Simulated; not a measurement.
# Mg_Ca in CaO (Fm-3m), charge 0, part 2 of 2

Aim: the structure, spin and electronic states of Mg_Ca in CaO (Fm-3m) with charge 0. The model is a cell of 64 host atoms with 1 Ca taken out and 1 Mg put in.

Plane-wave PAW DFT, PBE; relaxation and single points of a defect supercell.

So far: The structure; Geometry, PBE.

### 3. Single point on the relaxed structure

Level of this step: plane-wave PAW DFT, PBE; single point of a neutral defect supercell on the structure relaxed with PBE; PAW set soft_1.

Defect states can disperse in a cell of this size, so the energy is taken again at a 2×2×2 shifted mesh, on the relaxed structure. This run also reports how far each state near the gap is spread.

The sampling is now a 2×2×2 shifted mesh.

File q0.point/input.yaml:

```yaml
crystal:
  checkpoint: "../q0.relax_smeared.run"
  host: checkpoint
basis:
  ecutwfc: 420
  xc_grid: 2
hamiltonian:
  xc: pbe
  pseudopotentials: { kind: paw, paw: { folder: soft_1 } }
kpoints:
  mp_grid: { grid: [2, 2, 2], shift: [0.5, 0.5, 0.5] }
scf:
  occupations: { method: fermi_dirac, width: 0.01 }
  max_iter: 80
output:
  forces: true
  eigenvalues: true
  charged_corrections:
    epsilon: 3.79
    static_epsilon: 16.74
    defect_position: [0.5, 0.5, 0.5]
  eigenstates: { localisation: true }
  populations: true
  band_densities: [{ bands: [v1, v1] }, { bands: [c1, c1] }]
  write_density: true
  write_potential: true
  volumetric_format: npy
checkpoint:
  read: "../q0.relax_smeared.run"
  write: "../q0.point.run"
  compress: false
  write_wavefunctions: false
  write_every: 100000
```

Command:

```sh
dft run input.yaml --threads 4 --pin off --max-ram 7536MiB --backend cpu --events-out ev --progress --plain --runs-dir out
```

Numbers of over 12 decimals in the logs are rounded to 6 here.

Output:

```text
[...]
Warning: the atoms were moved onto the symmetric positions of the space group found under crystal.symmetry.tolerance 1.0e-5 (fractional; [...]
Warning: checkpoint.read: the run can stay near the saved state's solution: 56 site(s) moved relative to the saved geometry (max |Δs| = 8.177e-6 fractional); [...]
crystal.checkpoint: the structure is that of <dir>, a `relax` run, at its step 5: its result, under pbe at a charge of 0 e; 64 atoms read, 0 with a starting moment; crystal.structure_sha256 for this input is
[...]
Crystal: 64 atoms, lattice volume = 901.547 Å³
Basis set: ecut = 420 eV, 17557 PW (Γ), exchange–correlation on 144×144×144 points (8 copies of the dense FFT grid, shifted against one another)
Bands: 320, of which v1, the nominal top of the filled ones, is band 256 counted from 1 (255 counted from 0)
Symmetry: 2 space group operations
[...]
k-points: 3 of 8 (time reversal used)
[...]
iter 1 solved again at ethr=1.80e-5 eV; its pass at ethr=3.10e-3 eV (dr2=9.20e-2 eV) is discarded
[...]
SCF iter   7: F=-76513.036188 eV  HF=-76513.036188 eV  |F-HF|=1.74e-8  |Δ(HF+E_count)|=   3.67e-7  Δρ=2.61e-6  dr2=5.57e-8  ethr=1.95e-11  ⟨swp⟩=22.0  Hψ=8196  notcnv=0
SCF 1 converged in 7 iterations: F = -76513.036188 eV  dr2 = 5.57e-8
[...]
SCF converged after 7 iterations
Free energy (F): -76513.036188 eV
[...]
Internal energy: -76513.036188 eV  (E = F + TS)
E sigma→0 (E₀):  -76513.036188 eV
Fermi energy:    9.425741 eV
[...]
--- Forces (eV/Å), atoms counted from 1 ---
  atom   1  Ca     0.00015378    -0.00015378    -0.00039462
  atom   2  Ca     0.00023272    -0.00131598    -0.00127820
  [... 24 atoms left out ...]
  atom  27  Ca     0.00103599     0.00020607    -0.00138710
  [... 3 atoms left out ...]
  atom  31  O     -0.01049978     0.00003223     0.00034947
  [... 10 atoms left out ...]
  atom  42  Ca     0.00007293     0.00098042    -0.00104647
  [... 3 atoms left out ...]
  atom  46  O     -0.00007634    -0.00998977     0.00008318
  [... 6 atoms left out ...]
  atom  53  O     -0.00017776     0.00017776    -0.00893091
  [... 3 atoms left out ...]
  atom  57  Mg     0.00013972    -0.00013972    -0.00089518
  atom  58  Ca    -0.00020607    -0.00103599    -0.00138710
  [... 2 atoms left out ...]
  atom  61  O      0.00010564    -0.00010564     0.01148672
  atom  62  O     -0.00003223     0.01049978     0.00034947
  atom  63  O      0.00998977     0.00007634     0.00008318
  [... 1 atom left out ...]
  max |Σ_I F_I| component: 9.21e-5 eV/Å
--- Band table (eV) ---
[...]
[... further k-points left out ...]
--- Löwdin populations: 64 sites ---
  site symbol       q [e]
     0     Ca      8.3572
     1     Ca      8.3569
  [... 24 atoms left out ...]
    26     Ca      8.3581
  [... 3 atoms left out ...]
    30      O      7.3294
  [... 10 atoms left out ...]
    41     Ca      8.3581
  [... 3 atoms left out ...]
    45      O      7.3294
  [... 6 atoms left out ...]
    52      O      7.3293
  [... 3 atoms left out ...]
    56     Mg      8.5017
    57     Ca      8.3581
  [... 2 atoms left out ...]
    60      O      7.3294
    61      O      7.3294
    62      O      7.3294
  [... 1 atom left out ...]
  spilling = 0.019173 (of n_electrons = 512.000000)
--- Band densities, each state counted as filled ---
  window                                       electrons  max residual (eV)  cut levels
  bands: [v1, v1]                               2.000000             2.7e-9           3
  bands: [c1, c1]                               2.000000             1.9e-4           3
```

Wall time 79 s (4 threads of Arm Neoverse V2, shared host); peak memory 3.9 GiB.

Under PBE at a 2×2×2 shifted mesh the largest force component on this structure is 0.01 eV/Å.

States next to the filling edge at the first k-point, on the run's own zero (eigenstates.tsv). The participation number counts the atoms that a state is spread over, of 64; bands count from 0.

```csv
spin,band,energy (eV),occupation,participation,largest share on,share
both,250,6.976,2.00,28.1,O32,0.07
both,251,7.072,2.00,32.9,O8,0.05
both,252,7.072,2.00,32.9,O8,0.05
both,253,7.073,2.00,31.9,O32,0.04
both,254,7.237,2.00,36.1,O64,0.03
both,255,7.237,2.00,36.1,O64,0.03
both,256,11.618,0.00,54.2,Ca1,0.03
both,257,11.619,0.00,54.1,Ca1,0.02
both,258,11.619,0.00,54.1,Ca1,0.02
both,259,12.103,0.00,52.2,Ca9,0.03
both,260,12.103,0.00,52.2,Ca33,0.03
```

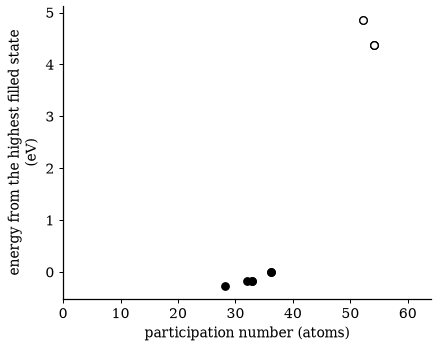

States next to the filling edge at the first k-point: energy against spread. Filled marks are occupied, open marks empty.

Under PBE at the first k-point of a 2×2×2 shifted mesh, the highest filled state is spread over 36 of 64 atoms, and the lowest empty one, 4.38 eV above it, is spread over 54 of 64 atoms.

Löwdin populations of the atoms near the centre, and their excess over far atoms of the same element, which can also hold differences between inequivalent host sites (the log counts sites from 0):

```csv
atom,distance from the centre (Å),electrons,excess
Mg57,0.00,8.502,-
O61,2.32,7.329,-0.002
O31,2.32,7.329,-0.002
O46,2.32,7.329,-0.002
O62,2.32,7.329,-0.002
O63,2.32,7.329,-0.002
O53,2.32,7.329,-0.002
Ca27,3.38,8.358,0.001
```

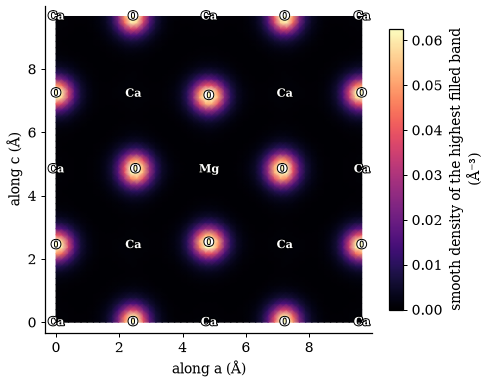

Smooth density of the highest filled band in the ac plane at fractional y = 0.500, through the centre, with atoms of Ca and O and Mg within 0.45 Å of it.

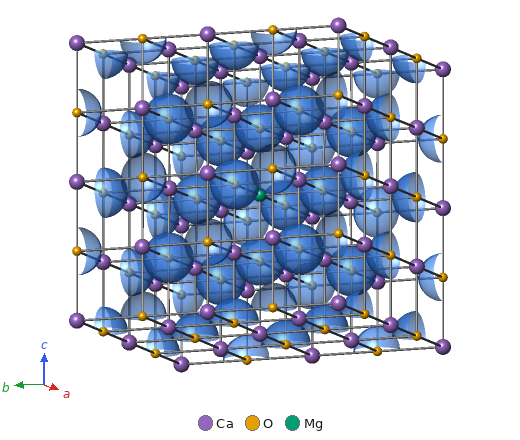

Surface of smooth density of the highest filled band = 0.0053 Å⁻³, which holds about 70 % of the integral of its size.

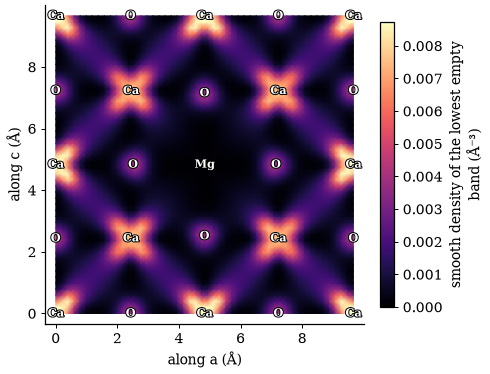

Smooth density of the lowest empty band in the ac plane at fractional y = 0.500, through the centre, with atoms of Ca and O and Mg within 0.45 Å of it.

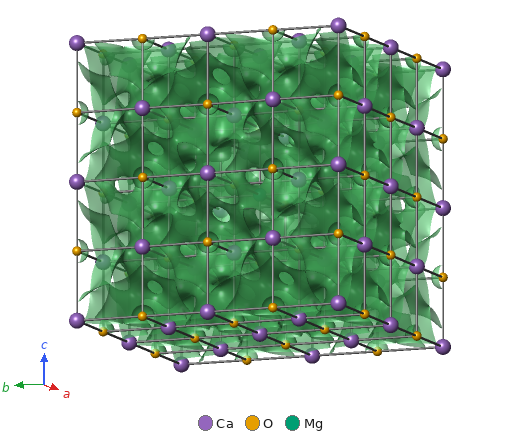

Surface of smooth density of the lowest empty band = 0.0021 Å⁻³, which holds about 70 % of the integral of its size.

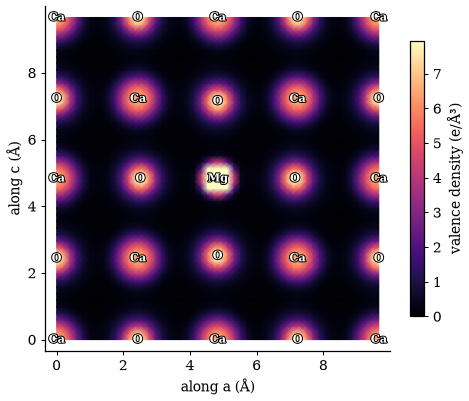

Valence density in the ac plane at fractional y = 0.500, through the centre, with atoms of Ca and O and Mg within 0.45 Å of it. It is the smooth field of the valence electrons, not physical close to the nuclei.

### 4. Results

```yaml
charge: 0
total_moment: none, the run has no spin polarisation
energy_gained_in_the_first_finished_relaxation_of_this_state_as_set_up: 0.35 eV, from the randomly displaced start
largest_displacement_from_the_ideal_sites: 0.10 Å
neighbours_of_mg57: O 2.32, O 2.32, O 2.32, O 2.32, O 2.32, O 2.32 Å
move_of_mg57_off_its_site: 0.00 Å
highest_filled_state_at_the_first_k_point: spread over 36 of 64 atoms
lowest_empty_state_at_the_first_k_point: 4.38 eV above it, spread over 54 of 64 atoms
```

At charge 0 the cell relaxes by 0.35 eV from its start (a figure that depends in part on that start) in its first finished relaxation; after the last one (PBE) atoms stand up to 0.10 Å from the ideal sites; at the first k-point the highest filled state is spread over 36 of 64 atoms and the lowest empty one lies 4.38 eV above it. place-levels (PBE) holds charge 0 at 0 μB. The energy fell by 0.353 eV from the randomly displaced start; against the sites as typed, O61 ends farthest off, by 0.10 Å, once the mean shift is taken out. Keep in mind: PBE makes the gap too small and tends to spread out bound carriers.

[Logs are printed without paths, hosts, clocks, repeated set-up lines and the standing remarks that a program may print on its own settings, such as how far it seeks lower states.]

[Hosts, paths, dates, database ids (printed as entryN), source tags and the programs' standing remarks are cut or masked in the printed files.]

[A defect's name tells the site on which it was built; relaxed atoms can leave that site.]

[For some hosts the program warned that the k-mesh of the response run may be too coarse for force constants and the static dielectric constant; such warnings are not shown here.]
